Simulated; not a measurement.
# Optical response of BAs

BAs (space group F4̄3m, No. 216); a = 4.777 Å. The run used LDA, for independent particles, on a mesh of 12 × 12 × 12 k-points with the bands interpolated in between, with Gaussian lines of 0.17 eV full width.

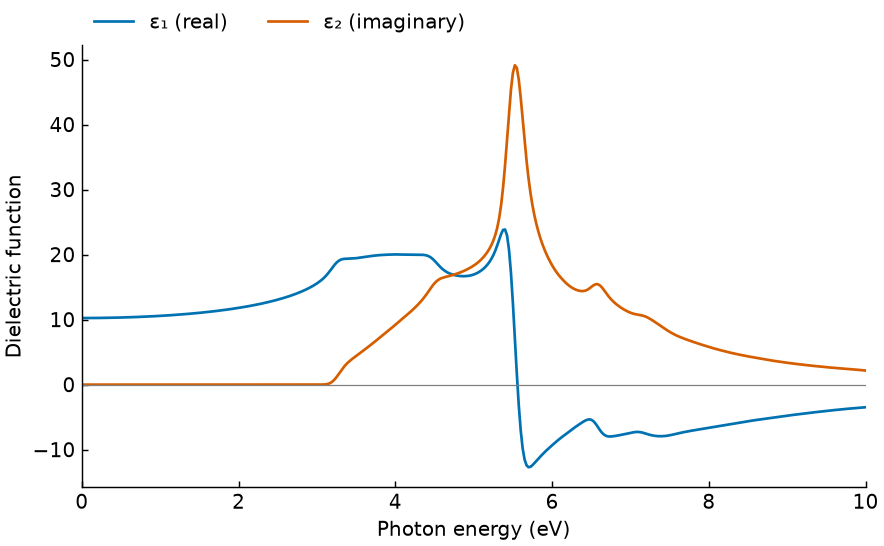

**What refractive index does the plot give for light well below the gap?** √10.24 = 3.20.

**At which photon energy is ε₂ largest?** At 5.5 eV.

The attraction between electron and hole is left out; it would move strength to lower energies. Local fields are left out too. The smallest gap of all, 1.14 eV, is indirect; the weak absorption that sets in there needs phonons and is missing here. LDA as a rule gives too small gaps, so direct absorption probably starts at a higher energy in the real crystal.

Values given without a source come from calculations.

Measured cost: 17 s on 2 threads of Intel Xeon at 2.80GHz (Skylake/Cascade Lake), shared host (SCF, optical response and bands, LDA, BAs, 2 atoms, k-mesh 8×8×8, cutoff 420 eV, dense mesh 12×12×12).
